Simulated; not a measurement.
# NbCl5: one candidate structure, part 2 of 3

Where does NbCl5 go from the start given, structure listed in a database for this formula (C2/m, No. 12)?

DFT PBE, scalar-relativistic, plane waves, PAW. Earlier steps stand in the parts before.

## Step 3: Relaxing cell and atoms

input.yaml reads:

```yaml
crystal:
  lattice:
    - [9.4820514459, -9.0888487232, 0.0]
    - [9.4820514459, 9.0888487232, 0.0]
    - [-0.0488814098, 0.0, 6.006951894]
  atoms:
    - { symbol: Nb, position: [0.77662442, 0.55679232, 0.47739336] }
    - { symbol: Nb, position: [0.44320768, 0.22337558, 0.52260664] }
    - { symbol: Nb, position: [0.22337558, 0.44320768, 0.52260664] }
    - { symbol: Nb, position: [0.55679232, 0.77662442, 0.47739336] }
    - { symbol: Nb, position: [0.10993693, 0.89006307, 0.0] }
    - { symbol: Nb, position: [0.89006307, 0.10993693, 0.0] }
    - { symbol: Cl, position: [0.66486966, 0.47082363, 0.24847733] }
    - { symbol: Cl, position: [0.52917637, 0.33513034, 0.75152267] }
    - { symbol: Cl, position: [0.33513034, 0.52917637, 0.75152267] }
    - { symbol: Cl, position: [0.47082363, 0.66486966, 0.24847733] }
    - { symbol: Cl, position: [0.80080261, 0.42306112, 0.71507778] }
    - { symbol: Cl, position: [0.57693888, 0.19919739, 0.28492222] }
    - { symbol: Cl, position: [0.75639171, 0.13441597, 0.75985352] }
    - { symbol: Cl, position: [0.86558403, 0.24360829, 0.24014648] }
    - { symbol: Cl, position: [0.24360829, 0.86558403, 0.24014648] }
    - { symbol: Cl, position: [0.13441597, 0.75639171, 0.75985352] }
    - { symbol: Cl, position: [0.80397547, 0.99786572, 0.2227237] }
    - { symbol: Cl, position: [0.00213428, 0.19602453, 0.7772763] }
    - { symbol: Cl, position: [0.19602453, 0.00213428, 0.7772763] }
    - { symbol: Cl, position: [0.99786572, 0.80397547, 0.2227237] }
    - { symbol: Cl, position: [0.94968096, 0.94968096, 0.77913172] }
    - { symbol: Cl, position: [0.05031904, 0.05031904, 0.22086828] }
    - { symbol: Cl, position: [0.71703083, 0.71703083, 0.25976493] }
    - { symbol: Cl, position: [0.28296917, 0.28296917, 0.74023507] }
    - { symbol: Cl, position: [0.53256682, 0.91046076, 0.2398938] }
    - { symbol: Cl, position: [0.08953924, 0.46743318, 0.7601062] }
    - { symbol: Cl, position: [0.46743318, 0.08953924, 0.7601062] }
    - { symbol: Cl, position: [0.91046076, 0.53256682, 0.2398938] }
    - { symbol: Cl, position: [0.66877192, 0.86258794, 0.70586039] }
    - { symbol: Cl, position: [0.13741206, 0.33122808, 0.29413961] }
    - { symbol: Cl, position: [0.33122808, 0.13741206, 0.29413961] }
    - { symbol: Cl, position: [0.86258794, 0.66877192, 0.70586039] }
    - { symbol: Cl, position: [0.61620731, 0.61620731, 0.69455627] }
    - { symbol: Cl, position: [0.38379269, 0.38379269, 0.30544373] }
    - { symbol: Cl, position: [0.42306112, 0.80080261, 0.71507778] }
    - { symbol: Cl, position: [0.19919739, 0.57693888, 0.28492222] }
basis:
  ecutwfc: 420
kpoints:
  mp_grid: { grid: [2, 2, 6] }
hamiltonian:
  xc: pbe
scf:
  occupations: { method: gaussian, width: 0.02 }
output:
  forces: true
  stress: true
  eigenvalues: true
  write_density: true
  write_potential: true
  elf: true
  volumetric_format: npy
relax:
  adjacent_minimum: "off"
  f_tol: 0.01
  max_steps: 80
  cell: { stress_tol: 0.05 }
```

Launch:

```bash
$ dft run input.yaml --threads 4 --pin off --max-ram 10240MiB --backend cpu --events-out ev --progress --plain --runs-dir out
```

The program printed:

```text
Warning: RAYON_NUM_THREADS=4 ignored (pool sized by the plan → 4); use --threads N
Engine: dft, x86_64-unknown-linux-gnu
Pseudopotentials: kind: paw
Pseudopotential: Nb, paw, valence charge 13, recommended cutoff 420 eV (normal), Nb.paw
Pseudopotential: Cl, paw, valence charge 7, recommended cutoff 420 eV (normal), Cl.paw
Functional definition: PBE
  parameter kappa = 0.804
  parameter beta = 0.06672455060314922
  exchange = pbe_x(kappa = kappa, mu = beta*pi^2/3)
  correlation = pbe_c(beta = beta)
Crystal: 36 atoms, lattice volume = 1035.369 Å³
Basis set: ecut = 420 eV, 20151 PW (Γ), exchange–correlation on 180×180×90 points (8 copies of the dense FFT grid, shifted against one another)
Bands: 180, of which v1, the nominal top of the filled ones, is band 144 counted from 1 (143 counted from 0)
Symmetry: 4 space group operations
Space group: C2/m (ITA 12), of the structure as read, at distance tolerance 1.0e-4 Å
k-points: 12 of 24
Non-local potential: Nb, projectors of the file, l = 0: 3, l = 1: 2, l = 2: 2, l = 3: 1
Non-local potential: Cl, projectors of the file, l = 0: 2, l = 1: 2, l = 2: 2
PAW form: soft (Blöchl's): semilocal exchange-correlation on the pseudo side does not see the compensation charge
PAW one-centre angular grid: Nb, 590 points (default); XC on 64 Gauss nodes
PAW one-centre angular grid: Cl, 110 points (default); XC on 64 Gauss nodes
Initial density: superposition of atomic densities (neutral atoms: chi_scale 0, normalization atom), corrected by the library's trained network
Initial wavefunctions: pseudopotential atomic-orbital guess
Functional: x = pbe(κ = 0.804, μ = 0.2195149727645171), c = pbe(β = 0.06672455060314922)
SCF iter   1: F=—  HF=-59744.473643 eV  |F-HF|=—  |Δ(HF+E_count)|=         —  Δρ=1.35e-3  dr2=1.65e-2  ethr=1.77e-3  ⟨swp⟩=7.0  Hψ=7951  notcnv=0  defer=63
preconditioner: auto → Resta (q_TF=auto, 2.204 Å⁻¹)  ε∞=5.0  [insulator: Δε(μ)=2.179 eV  Ē_g=8.985 eV  σ=0.020 eV  W_gap=1.00  n_scr=184 (ndim 8)  ℏωp=17.9 eV  f_vac=0.103  D(μ)=0.00/eV (n_scr^D=0)  ε∞_Penn≈5.0]
SCF iter   2: F=—  HF=-59744.474026 eV  |F-HF|=—  |Δ(HF+E_count)|=   3.83e-4  Δρ=7.39e-4  dr2=4.36e-3  ethr=5.74e-6  ⟨swp⟩=2.0  Hψ=4296  notcnv=0  defer=275
SCF iter   3: F=—  HF=-59744.475833 eV  |F-HF|=—  |Δ(HF+E_count)|=   1.81e-3  Δρ=1.94e-4  dr2=6.87e-4  ethr=1.51e-6  ⟨swp⟩=2.0  Hψ=3016  notcnv=0  defer=275
SCF iter   4: F=—  HF=-59744.475949 eV  |F-HF|=—  |Δ(HF+E_count)|=   1.16e-4  Δρ=1.05e-4  dr2=2.74e-4  ethr=2.38e-7  ⟨swp⟩=2.0  Hψ=2997  notcnv=0  defer=275
SCF iter   5: F=—  HF=-59744.475935 eV  |F-HF|=—  |Δ(HF+E_count)|=   1.40e-5  Δρ=3.68e-5  dr2=2.79e-5  ethr=9.52e-8  ⟨swp⟩=2.0  Hψ=2507  notcnv=0  defer=275
SCF iter   6: F=—  HF=-59744.475762 eV  |F-HF|=—  |Δ(HF+E_count)|=   1.73e-4  Δρ=1.53e-5  dr2=6.61e-6  ethr=9.70e-9  ⟨swp⟩=2.0  Hψ=2986  notcnv=0  defer=275
SCF iter   7: F=—  HF=-59744.475765 eV  |F-HF|=—  |Δ(HF+E_count)|=   2.76e-6  Δρ=5.71e-6  dr2=6.83e-7  ethr=2.30e-9  ⟨swp⟩=2.0  Hψ=2897  notcnv=0  defer=275
SCF iter   8: F=-59744.475765 eV  HF=-59744.475765 eV  |F-HF|=9.03e-9  |Δ(HF+E_count)|=   5.83e-7  Δρ=2.09e-6  dr2=8.57e-8  ethr=3.47e-11  ⟨swp⟩=18.2  Hψ=17153  notcnv=0
SCF 1 converged in 8 iterations: F = -59744.475765 eV  dr2 = 8.57e-8
relax step   1: F+E_penalty+E_count = -59744.47576525 eV  Δ(F+E_penalty+E_count) = +0.000e0 eV  max|allowed force component| = 9.493e-2 eV/Å  Δτ_max = 0.0000 Å  P = +0.361 GPa  Ω = 1035.369 Å³  (8 SCF iters, dr2 threshold 1.00e-7 eV, accepted)
[... from here on, the SCF cycles and remarks between the steps are left out ...]
relax step   2: F+E_penalty+E_count = -59744.79443610 eV  Δ(F+E_penalty+E_count) = -3.187e-1 eV  max|allowed force component| = 1.463e-1 eV/Å  Δτ_max = 0.1666 Å  P = +0.745 GPa  Ω = 1177.824 Å³  energy of the carried Pulay correction = -4.584e-3 eV  (9 SCF iters, dr2 threshold 5.63e-7 eV, accepted)
relax step   3: F+E_penalty+E_count = -59744.84873881 eV  Δ(F+E_penalty+E_count) = -5.430e-2 eV  max|allowed force component| = 9.624e-2 eV/Å  Δτ_max = 0.0253 Å  P = -0.016 GPa  Ω = 1217.600 Å³  energy of the carried Pulay correction = -5.761e-3 eV  (8 SCF iters, dr2 threshold 1.77e-6 eV, accepted)
relax step   4: F+E_penalty+E_count = -59744.85398952 eV  Δ(F+E_penalty+E_count) = -5.251e-3 eV  max|allowed force component| = 6.561e-2 eV/Å  Δτ_max = 0.0443 Å  P = -0.051 GPa  Ω = 1242.808 Å³  energy of the carried Pulay correction = -6.485e-3 eV  (8 SCF iters, dr2 threshold 5.79e-7 eV, accepted)
relax step   5: F+E_penalty+E_count = -59744.86073779 eV  Δ(F+E_penalty+E_count) = -6.748e-3 eV  max|allowed force component| = 5.155e-2 eV/Å  Δτ_max = 0.0203 Å  P = -0.017 GPa  Ω = 1252.853 Å³  energy of the carried Pulay correction = -6.770e-3 eV  (8 SCF iters, dr2 threshold 2.69e-7 eV, accepted)
relax step   6: F+E_penalty+E_count = -59744.86094625 eV  Δ(F+E_penalty+E_count) = -2.085e-4 eV  max|allowed force component| = 4.986e-2 eV/Å  Δτ_max = 0.0130 Å  P = +0.031 GPa  Ω = 1258.552 Å³  energy of the carried Pulay correction = -6.930e-3 eV  (7 SCF iters, dr2 threshold 1.66e-7 eV, accepted)
relax step   7: F+E_penalty+E_count = -59744.86175830 eV  Δ(F+E_penalty+E_count) = -8.121e-4 eV  max|allowed force component| = 1.729e-3 eV/Å  Δτ_max = 0.0084 Å  P = -0.000 GPa  Ω = 1258.395 Å³  energy of the carried Pulay correction = -6.926e-3 eV  (7 SCF iters, dr2 threshold 1.55e-7 eV, accepted)
relax step   8: F+E_penalty+E_count = -59744.88024002 eV  Δ(F+E_penalty+E_count) = -1.848e-2 eV  max|allowed force component| = 2.000e-3 eV/Å  Δτ_max = 0.0000 Å  P = +0.023 GPa  Ω = 1258.395 Å³  stress off target by 3.18e-2 GPa  SCF on the basis re-selected at this cell (its energy is not comparable with the rows above)  (7 SCF iters)
basis re-selected at this cell: Δ(F+E_penalty+E_count) = -1.848e-2 eV, ΔP = +0.024 GPa vs the last step (what re-selecting the basis moved, of the pressure what is left beyond the Pulay correction that the steps carried, after the strain that the cell walked since its last selection, with what the two solves' SCF thresholds leave and, on support functions, any second-order correction that the steps lacked; it is no measure of the basis error at this ecutwfc). The dense FFT grid was sized anew with the basis: this SCF ran on 96×96×45 points, the steps before it on 90×90×45, so part of this shift can come from that change (see relax.cell in the input reference). This SCF's stress stands 3.18e-2 GPa from its target on what of the cell is left free (relax.cell.stress_tol is 5.00e-2 GPa) and its largest allowed force component is 2.00e-3 eV/Å (relax.f_tol is 1.00e-2 eV/Å): within both
SCF converged after 7 iterations
Free energy (F): -59744.880240 eV
Harris-Foulkes:  -59744.880240 eV  (|F-HF|=1.46e-11)
Internal energy: -59744.880240 eV  (E = F + TS)
E sigma→0 (E₀):  -59744.880240 eV
Fermi energy:    0.821988 eV
--- Per-component energies (eV) ---
  E_band       = -2987.745360
  E_kinetic    = 7150.426383
  E_local      = -23652.529967  (includes V_loc(G=0)·N_el)
  E_nonlocal   = 1548.891790
  E_hartree    = 8703.202925
  E_xc         = -4245.081960
  E_vxc        = -4907.221129  (∫ρ·V_xc dr)
  E_paw        = -38205.429714  (= ΣΔE_a)
  E_vpaw       = -533.720157  (= ΣTr[D̂ρ^β])
  E_aug_tail   = 0.002763  (compensation charges beyond the density's cutoff)
  E_ewald      = -11044.362460
  E_smearing   = -0.000000  (= −TS)
  E_closure    = -0.000000  (closes the sum)
  Σ components = -59744.880240   (vs F -59744.880240, Δ=0.00e0)
--- Forces (eV/Å), atoms counted from 1 ---
  atom   1  Nb    -0.00024424    -0.00094570     0.00042766
  atom   2  Nb     0.00024424    -0.00094570    -0.00042766
  atom   3  Nb     0.00024424     0.00094570    -0.00042766
  atom   4  Nb    -0.00024424     0.00094570     0.00042766
  atom   5  Nb     0.00000000    -0.00118943     0.00000000
  atom   6  Nb     0.00000000     0.00118943    -0.00000000
  atom   7  Cl    -0.00007185    -0.00020621    -0.00070647
  atom   8  Cl     0.00007185    -0.00020621     0.00070647
  atom   9  Cl     0.00007185     0.00020621     0.00070647
  atom  10  Cl    -0.00007185     0.00020621    -0.00070647
  atom  11  Cl     0.00003126     0.00014556    -0.00085654
  atom  12  Cl    -0.00003126     0.00014556     0.00085654
  atom  13  Cl     0.00030443    -0.00022057     0.00013026
  atom  14  Cl    -0.00030443    -0.00022057    -0.00013026
  atom  15  Cl    -0.00030443     0.00022057    -0.00013026
  atom  16  Cl     0.00030443     0.00022057     0.00013026
  atom  17  Cl     0.00039535     0.00024898    -0.00044502
  atom  18  Cl    -0.00039535     0.00024898     0.00044502
  atom  19  Cl    -0.00039535    -0.00024898     0.00044502
  atom  20  Cl     0.00039535    -0.00024898    -0.00044502
  atom  21  Cl     0.00092774     0.00000000     0.00113420
  atom  22  Cl    -0.00092774    -0.00000000    -0.00113420
  atom  23  Cl     0.00053130    -0.00000000    -0.00082340
  atom  24  Cl    -0.00053130     0.00000000     0.00082340
  atom  25  Cl    -0.00003849    -0.00065456    -0.00010636
  atom  26  Cl     0.00003849    -0.00065456     0.00010636
  atom  27  Cl     0.00003849     0.00065456     0.00010636
  atom  28  Cl    -0.00003849     0.00065456    -0.00010636
  atom  29  Cl    -0.00056669     0.00020864    -0.00073011
  atom  30  Cl     0.00056669     0.00020864     0.00073011
  atom  31  Cl     0.00056669    -0.00020864     0.00073011
  atom  32  Cl    -0.00056669    -0.00020864    -0.00073011
  atom  33  Cl     0.00102920    -0.00000000    -0.00200016
  atom  34  Cl    -0.00102920     0.00000000     0.00200016
  atom  35  Cl     0.00003126    -0.00014556    -0.00085654
  atom  36  Cl    -0.00003126    -0.00014556     0.00085654
  max |Σ_I F_I| component: 1.90e-19 eV/Å
--- Stress (GPa, compression-positive) ---
        0.025034      -0.000000      -0.001204
       -0.000000       0.012916       0.000000
       -0.001204       0.000000       0.031578
  P = ⅓ Tr σ = 0.0232 GPa (0.232 kbar)
--- Band table (eV; the first three rows and the last of 12) ---
  k-point 0: bands = ["-55.5688", "-55.5688", "-55.5681", "-55.5681", "-55.5673", "-55.5666", "-31.6255", "-31.6255", "-31.6244", "-31.6216", "-31.6216", "-31.6205", "-31.6102", "-31.6102", "-31.6088", "-31.5901", "-31.5900", "-31.5886", "-31.5492", "-31.5492", "-31.5479", "-31.5479", "-31.5475", "-31.5463", "-14.2371", "-14.2064", "-14.2055", "-13.9394", "-13.9388", "-13.9075", "-13.7685", "-13.7676", "-13.7671", "-13.7452", "-13.7439", "-13.7415", "-13.6582", "-13.6373", "-13.6369", "-13.5495", "-13.5483", "-13.5461", "-13.4414", "-13.4365", "-13.4358", "-13.4348", "-13.4340", "-13.4339", "-13.2249", "-13.2242", "-13.2081", "-13.1249", "-13.1241", "-13.1084", "-3.8794", "-3.8764", "-3.8026", "-3.7381", "-3.7346", "-3.7304", "-3.6044", "-3.5725", "-3.5544", "-3.3800", "-3.3753", "-3.3690", "-3.3207", "-3.3160", "-3.3107", "-3.2869", "-3.2763", "-3.2453", "-3.1448", "-3.1244", "-3.1155", "-3.1062", "-3.0905", "-3.0626", "-3.0529", "-2.9772", "-2.9697", "-2.8610", "-2.8253", "-2.8002", "-2.6522", "-2.6358", "-2.6289", "-2.6037", "-2.4964", "-2.4715", "-2.4373", "-2.4148", "-2.4022", "-2.2617", "-2.2223", "-2.2201", "-2.1841", "-2.1711", "-2.1395", "-1.8564", "-1.8536", "-1.8438", "-1.7560", "-1.7506", "-1.7271", "-1.6387", "-1.6234", "-1.5838", "-1.5116", "-1.4927", "-1.4492", "-1.4022", "-1.3772", "-1.3402", "-1.3235", "-1.2423", "-1.2330", "-1.2320", "-1.2069", "-1.2016", "-1.1297", "-1.1120", "-0.9411", "-0.8704", "-0.8310", "-0.8041", "-0.8019", "-0.7952", "-0.7839", "-0.7754", "-0.7626", "-0.7496", "-0.6799", "-0.6781", "-0.6501", "-0.5909", "-0.5654", "-0.5605", "-0.4429", "-0.4366", "-0.4278", "-0.4227", "-0.4060", "-0.3303", "1.9872", "1.9986", "2.0055", "2.1486", "2.1501", "2.1730", "2.2042", "2.2142", "2.2291", "2.2391", "2.2530", "2.2997", "2.3044", "2.3056", "2.3518", "2.3593", "2.3701", "2.3778", "4.0171", "4.0474", "4.0762", "4.6477", "4.6773", "4.6980", "4.9831", "5.0176", "5.0393", "5.0594", "5.1261", "5.1327", "6.2111", "7.3382", "7.3419", "7.5853", "7.6050", "8.0707"]
[... 3 lines left out ...]
--- Relaxed structure (7 steps of the walk, 7 accepted, 1 SCFs on fresh bases) ---
  F+E_penalty+E_count = -59744.88024002 eV   max|allowed force component| = 2.000e-3 eV/Å   (the final SCF, on the basis selected at the relaxed cell)
  cell:  # Å, volume = 1258.3946 Å³
    - [10.159293736348642, -9.502741371759637, -0.0202156302166054]
    - [10.159293736348642, 9.502741371759637, -0.02021563021660558]
    - [-0.06517945216278159, -5.868319999982192e-17, 6.517530200514297]
  atoms:
    - { symbol: Nb, position: [0.7727490918544829, 0.561334939880988, 0.47089652045089797] }
    - { symbol: Nb, position: [0.4386650601190121, 0.22725090814551713, 0.5291034795491021] }
    - { symbol: Nb, position: [0.22725090814551713, 0.4386650601190121, 0.5291034795491021] }
    - { symbol: Nb, position: [0.561334939880988, 0.7727490918544829, 0.4708965204508979] }
    - { symbol: Nb, position: [0.10570150091961385, 0.8942984990803862, -2.168404344971009e-18] }
    - { symbol: Nb, position: [0.8942984990803862, 0.10570150091961385, 2.6020852139652106e-18] }
    - { symbol: Cl, position: [0.6688651086855223, 0.4807412750963897, 0.25951784701546016] }
    - { symbol: Cl, position: [0.5192587249036102, 0.3311348913144779, 0.74048215298454] }
    - { symbol: Cl, position: [0.3311348913144779, 0.5192587249036102, 0.74048215298454] }
    - { symbol: Cl, position: [0.48074127509638975, 0.6688651086855222, 0.25951784701546016] }
    - { symbol: Cl, position: [0.7960864158370552, 0.43524030771443417, 0.6908122341721539] }
    - { symbol: Cl, position: [0.564759692285566, 0.20391358416294506, 0.3091877658278462] }
    - { symbol: Cl, position: [0.7680997502622647, 0.12905558013884214, 0.7765457673976031] }
    - { symbol: Cl, position: [0.870944419861158, 0.23190024973773563, 0.22345423260239697] }
    - { symbol: Cl, position: [0.23190024973773563, 0.870944419861158, 0.2234542326023969] }
    - { symbol: Cl, position: [0.12905558013884214, 0.7680997502622647, 0.776545767397603] }
    - { symbol: Cl, position: [0.8137937934219461, 1.0017909325677288, 0.20455056477845646] }
    - { symbol: Cl, position: [-0.001790932567728924, 0.18620620657805403, 0.7954494352215437] }
    - { symbol: Cl, position: [0.18620620657805403, -0.0017909325677289197, 0.7954494352215437] }
    - { symbol: Cl, position: [1.0017909325677288, 0.8137937934219461, 0.20455056477845646] }
    - { symbol: Cl, position: [0.9533676236295353, 0.9533676236295353, 0.7975993892928845] }
    - { symbol: Cl, position: [0.04663237637046441, 0.04663237637046441, 0.20240061070711549] }
    - { symbol: Cl, position: [0.7135907486404744, 0.7135907486404744, 0.27196476511389234] }
    - { symbol: Cl, position: [0.2864092513595258, 0.2864092513595258, 0.7280352348861077] }
    - { symbol: Cl, position: [0.537937107846044, 0.8988688371966957, 0.2510365126637192] }
    - { symbol: Cl, position: [0.1011311628033045, 0.46206289215395613, 0.7489634873362808] }
    - { symbol: Cl, position: [0.46206289215395613, 0.10113116280330452, 0.7489634873362808] }
    - { symbol: Cl, position: [0.8988688371966957, 0.537937107846044, 0.2510365126637191] }
    - { symbol: Cl, position: [0.6653049274666336, 0.8533572993730247, 0.682040759612208] }
    - { symbol: Cl, position: [0.14664270062697535, 0.33469507253336644, 0.3179592403877921] }
    - { symbol: Cl, position: [0.33469507253336644, 0.14664270062697535, 0.3179592403877921] }
    - { symbol: Cl, position: [0.8533572993730247, 0.6653049274666336, 0.682040759612208] }
    - { symbol: Cl, position: [0.6204637619591185, 0.6204637619591185, 0.6698321236852893] }
    - { symbol: Cl, position: [0.3795362380408815, 0.3795362380408815, 0.3301678763147108] }
    - { symbol: Cl, position: [0.43524030771443417, 0.7960864158370552, 0.6908122341721539] }
    - { symbol: Cl, position: [0.20391358416294506, 0.564759692285566, 0.30918776582784613] }
```

It took 4.4 min on 4 threads of Intel Xeon 6975P-C (Granite Rapids), shared host; peak memory 5.3 GiB.

The steps of the relaxation:

```
step  energy from step 1 (eV/cell)  largest force component (eV/Å)  pressure (GPa)  volume (Å³)
   1                        0.0000                          0.0949            0.36      1035.37
   2                       -0.3187                          0.1463            0.74      1177.82
   3                       -0.3730                          0.0962           -0.02      1217.60
   4                       -0.3782                          0.0656           -0.05      1242.81
   5                       -0.3850                          0.0516           -0.02      1252.85
   6                       -0.3852                          0.0499            0.03      1258.55
   7                       -0.3860                          0.0017            0.00      1258.39
   8                       -0.4045                          0.0020            0.02      1258.39
```

Step 1 is the start. Step 8 repeats the geometry before it on a plane-wave basis chosen anew for that cell, so its energy need not be comparable with the rows above.

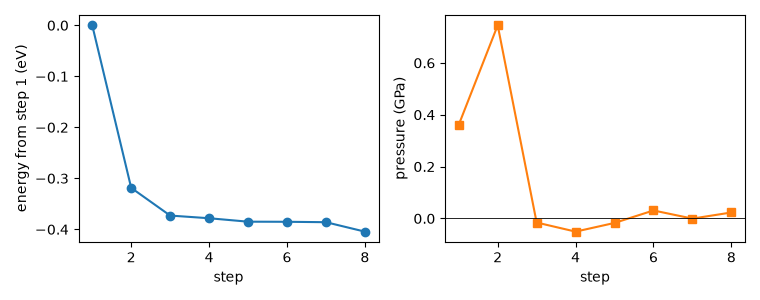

Energy and pressure along the relaxation.

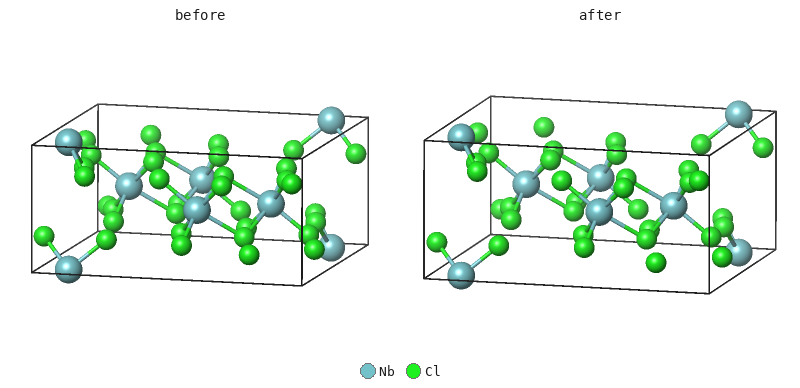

Before and after, at one scale.

|  | before | after | change |
| --- | --- | --- | --- |
| a (Å) | 13.135 | 13.911 | +5.9 % |
| b (Å) | 13.135 | 13.911 | +5.9 % |
| c (Å) | 6.007 | 6.518 | +8.5 % |
| α (°) | 90.34 | 90.50 | +0.2 % |
| β (°) | 90.34 | 90.50 | +0.2 % |
| γ (°) | 87.57 | 86.17 | -1.6 % |
| volume (Å³/atom) | 28.76 | 34.96 | +21.5 % |
| shortest distance (Å) | 2.279 | 2.279 | 0.0 % |
| space group (0.01 Å) | C2/m | C2/m | same |

The end holds layers, chains or molecules that no bond joins, and this functional has no dispersion term, so the space between them comes out too large.

Forces and stress were held to the start's 4 operations: a distortion of lower symmetry was not tested.

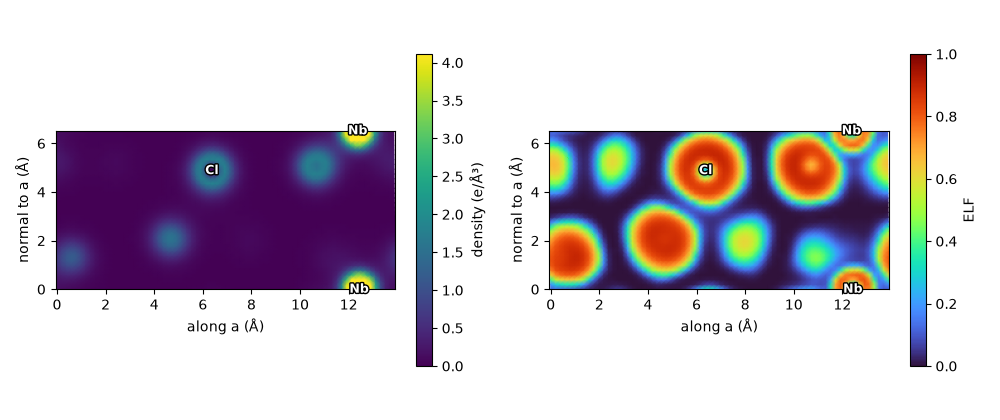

Density (left) and ELF (right) in a lattice plane of the grid's cell (edges 13.91 and 6.52 Å, at 0.101 of the third edge), which holds Nb and Cl. Only atoms in the plane are labelled; the density scale stops at 4.11 e/Å³. Both are smooth fields of the valence electrons: close to the nuclei they are not physical.

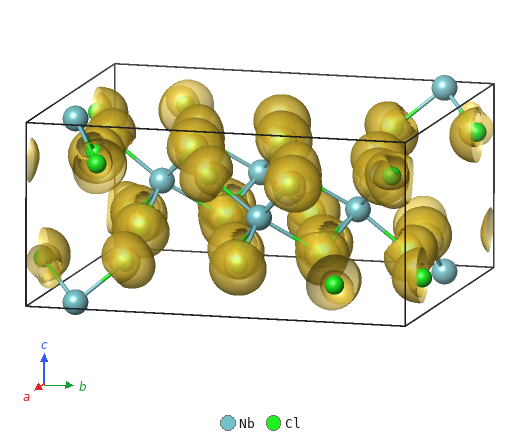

Surface of ELF = 0.84, drawn in one cell.

The highest ELF values outside the cores: 0.91 beside Cl, off the lines to its neighbours, 0.8 Å from Cl; 0.90 in the shell around Cl, 0.7 Å from Cl.

(Part 2 of 3 ends here.)
